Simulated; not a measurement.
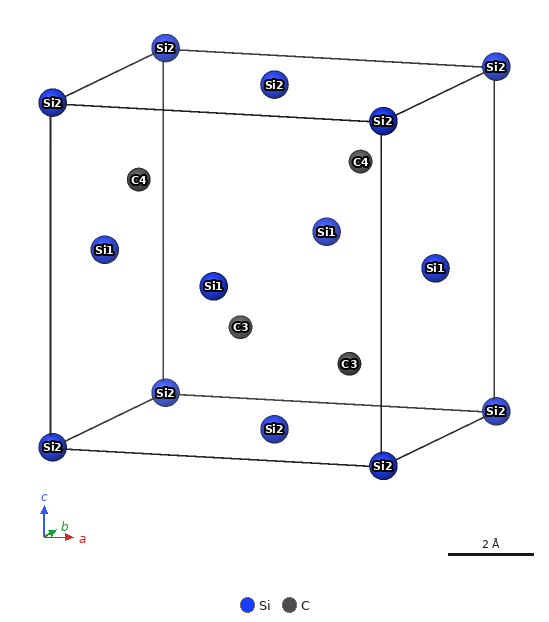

Fig. 1: The structure as given in the input (ball-and-stick view of the cell 2 times as large as that of the calculation, set on its symmetry axes, seen slightly off an axis; atoms are numbered from 1 in the order of the input).

# Single-point calculation, with input and output: SiC

SiC (4 atoms in the cell), computed with DFT, PBE, plane waves, PAW, no spin polarisation.

The structure derives from an entry of the Crystallography Open Database. Some settings of this run were made unusual or wrong on purpose. Figures and captions count atoms from 1; the log counts them from 0 in places.

## What the program printed
```
Engine: dft, x86_64-unknown-linux-gnu
Pseudopotentials: kind: paw
Pseudopotential: Si, paw, valence charge 4, recommended cutoff 420 eV (normal), Si.paw
Pseudopotential: C, paw, valence charge 4, recommended cutoff 420 eV (normal), C.paw
Functional definition: PBE
  parameter kappa = 0.804
  parameter beta = 0.06672455060314922
  exchange = pbe_x(kappa = kappa, mu = beta*pi^2/3)
  correlation = pbe_c(beta = beta)
Crystal: 4 atoms, lattice volume = 283.471 Å³
Basis set: ecut = 420 eV, 5511 PW (Γ), exchange–correlation on 80×80×120 points (8 copies of the dense FFT grid, shifted against one another)
Bands: 12, of which v1, the nominal top of the filled ones, is band 8 counted from 1 (7 counted from 0)
Symmetry: 4 space group operations
Space group: C2221 (ITA 20), of the structure as read, at distance tolerance 6.6e-5 Å
k-points: 124 of 600 (time reversal used)
Non-local potential: Si, projectors of the file, l = 0: 2, l = 1: 2, l = 2: 2
Non-local potential: C, projectors of the file, l = 0: 2, l = 1: 2, l = 2: 1
PAW form: soft (Blöchl's): semilocal exchange-correlation on the pseudo side does not see the compensation charge
PAW one-centre angular grid: Si, 110 points (default); XC on 64 Gauss nodes
PAW one-centre angular grid: C, 110 points (default); XC on 64 Gauss nodes
Initial density: superposition of atomic densities (neutral atoms: chi_scale 0, normalization atom), corrected by the library's trained network
Initial wavefunctions: pseudopotential atomic-orbital guess
Functional: x = pbe(κ = 0.804, μ = 0.2195149727645171), c = pbe(β = 0.06672455060314922)
SCF iter   1: F=—  HF=-1751.792164 eV  |F-HF|=—  |Δ(HF+E_count)|=         —  Δρ=6.87e-3  dr2=2.50e-1  ethr=1.77e-3  ⟨swp⟩=6.9  Hψ=7558  notcnv=0
preconditioner: auto → LDOS  [metal: Δε(μ)=0.004 eV  Ē_g=4.323 eV  σ=0.050 eV  W_gap=0.05  n_scr=20 (ndim 8)  ℏωp=8.8 eV  f_vac=0.222  D(μ)=6.97/eV (n_scr^D=36)  β→1.0]
SCF iter   2: F=—  HF=-1751.778513 eV  |F-HF|=—  |Δ(HF+E_count)|=   1.37e-2  Δρ=4.14e-3  dr2=5.92e-2  ethr=1.56e-3  ⟨swp⟩=1.0  Hψ=2480  notcnv=0
SCF iter   3: F=—  HF=-1751.777062 eV  |F-HF|=—  |Δ(HF+E_count)|=   1.45e-3  Δρ=4.38e-4  dr2=1.12e-3  ethr=3.70e-4  ⟨swp⟩=2.0  Hψ=2316  notcnv=0
SCF iter   4: F=—  HF=-1751.777701 eV  |F-HF|=—  |Δ(HF+E_count)|=   6.39e-4  Δρ=1.28e-4  dr2=7.34e-5  ethr=7.02e-6  ⟨swp⟩=2.1  Hψ=2039  notcnv=0
SCF iter   5: F=—  HF=-1751.777711 eV  |F-HF|=—  |Δ(HF+E_count)|=   1.02e-5  Δρ=8.63e-5  dr2=1.21e-5  ethr=4.59e-7  ⟨swp⟩=2.3  Hψ=2460  notcnv=0
SCF iter   6: F=—  HF=-1751.777712 eV  |F-HF|=—  |Δ(HF+E_count)|=   7.48e-7  Δρ=1.14e-5  dr2=7.09e-7  ethr=7.56e-8  ⟨swp⟩=2.1  Hψ=2484  notcnv=0
SCF iter   7: F=-1751.777712 eV  HF=-1751.777712 eV  |F-HF|=1.89e-8  |Δ(HF+E_count)|=   2.13e-7  Δρ=2.34e-6  dr2=1.71e-8  ethr=6.25e-10  ⟨swp⟩=5.1  Hψ=6877  notcnv=0
SCF 1 converged in 7 iterations: F = -1751.777712 eV  dr2 = 1.71e-8
  greatest PAW one-centre occupation: 0.758 electrons in one spin orbital (limit 2), on the Si atom at site 0 (counted from 0), in its partial waves of l = 0
SCF converged after 7 iterations
Free energy (F): -1751.777712 eV
Harris-Foulkes:  -1751.777712 eV  (|F-HF|=1.89e-8)
Internal energy: -1751.769486 eV  (E = F + TS)
E sigma→0 (E₀):  -1751.773599 eV
Entropy (-TS):   -0.008226 eV (-2.057 meV/atom)
Fermi energy:    -2.546464 eV
--- Per-component energies (eV) ---
  E_band       = -101.513425
  E_kinetic    = 202.481035
  E_local      = -516.856361  (includes V_loc(G=0)·N_el)
  E_nonlocal   = 108.602422
  E_hartree    = 147.245819
  E_xc         = -183.172767
  E_vxc        = -180.351180  (∫ρ·V_xc dr)
  E_paw        = -1216.615976  (= ΣΔE_a)
  E_vpaw       = -9.879837  (= ΣTr[D̂ρ^β])
  E_aug_tail   = 0.000019  (compensation charges beyond the density's cutoff)
  E_ewald      = -293.453676
  E_smearing   = -0.008226  (= −TS)
  E_closure    = -0.000000  (closes the sum)
  Σ components = -1751.777712   (vs F -1751.777712, Δ=0.00e0)
--- Forces (eV/Å), atoms counted from 1 ---
  atom   1  Si    -0.00000000    -0.00000000     1.38985666
  atom   2  Si     0.00000000     0.00000000    -1.38985666
  atom   3  C      0.00000000    -0.99319683    -0.00000000
  atom   4  C     -0.00000000     0.99319683    -0.00000000
  max |Σ_I F_I| component: 4.30e-16 eV/Å
--- Stress (GPa, compression-positive) ---
       -5.542628       0.000000       0.000000
        0.000000      -3.782736       0.000000
        0.000000       0.000000      -4.797233
  P = ⅓ Tr σ = -4.7075 GPa (-47.075 kbar)
--- Band table (eV; the first three rows and the last of 124) ---
  k-point 0: bands = ["-10.8255", "-10.6114", "-8.9123", "-8.5831", "-3.2156", "-2.8996", "-2.6559", "-2.5029", "-2.3429", "-2.3423", "-1.9807", "-1.7472"]
  k-point 1: bands = ["-10.8129", "-10.6278", "-8.8886", "-8.6039", "-3.1853", "-2.8784", "-2.7015", "-2.5445", "-2.3367", "-2.3345", "-1.9764", "-1.7731"]
  k-point 2: bands = ["-10.7773", "-10.6710", "-8.8253", "-8.6614", "-3.0986", "-2.8214", "-2.8190", "-2.6343", "-2.3244", "-2.3203", "-1.9550", "-1.8364"]
  k-point 123: bands = ["-10.6581", "-10.6581", "-8.8288", "-8.8288", "-3.1570", "-3.1570", "-3.0411", "-3.0411", "-2.1483", "-2.1483", "-1.8442", "-1.8442"]
```

This output came from the following input.

## The input
```yaml
crystal:
  lattice:
    - [0.0, -4.13824334, -4.13824334]
    - [0.0, 4.13824334, -4.13824334]
    - [8.27648667, 0.0, 0.0]
  atoms:
    - { symbol: Si, position: [0.4807427855, 0.4807427855, 0.5] }
    - { symbol: Si, position: [0.0192572145, 0.0192572145, 0.0] }
    - { symbol: C, position: [1.0684974014, 0.4315025986, 0.25] }
    - { symbol: C, position: [0.4315025986, 0.0684974014, 0.75] }
basis:
  ecutwfc: 420
kpoints:
  mp_grid: { grid: [10, 10, 6] }
hamiltonian:
  xc: pbe
scf:
  occupations: { method: gaussian, width: 0.05 }
  max_iter: 60
output:
  forces: true
  eigenvalues: true
  stress: true
```

Launch command:
```bash
dft run input.yaml --threads 2 --pin off --max-ram 5120MiB --backend cpu --events-out ev --progress --plain --runs-dir out
```

## What the run reported

- outcome: converged
- space group (tolerance 0.01 Å): C222₁ (20)
- electrons treated: 16
- free energy: −1751.7777 eV
- Fermi energy: −2.546 eV
- gap on the k-point mesh: none (metallic)
- pressure: −4.71 GPa
- largest force (length of the vector): 1.390 eV/Å
- hardware: 2 threads of Intel Xeon @ 2.50GHz (Skylake/Cascade Lake), 189 GiB of memory available, shared host
- wall time: 34 s (CPU time 58 s)
- peak memory: 0.74 GiB

## What went wrong

A setting was made wrong on purpose: a lattice typed in bohr (`crystal.lattice`). Numbers in bohr are read as ångström, so the cell is 1.89 times too large and the atoms hardly bond. The program still converged, but the numbers can't be taken as results for the intended system.
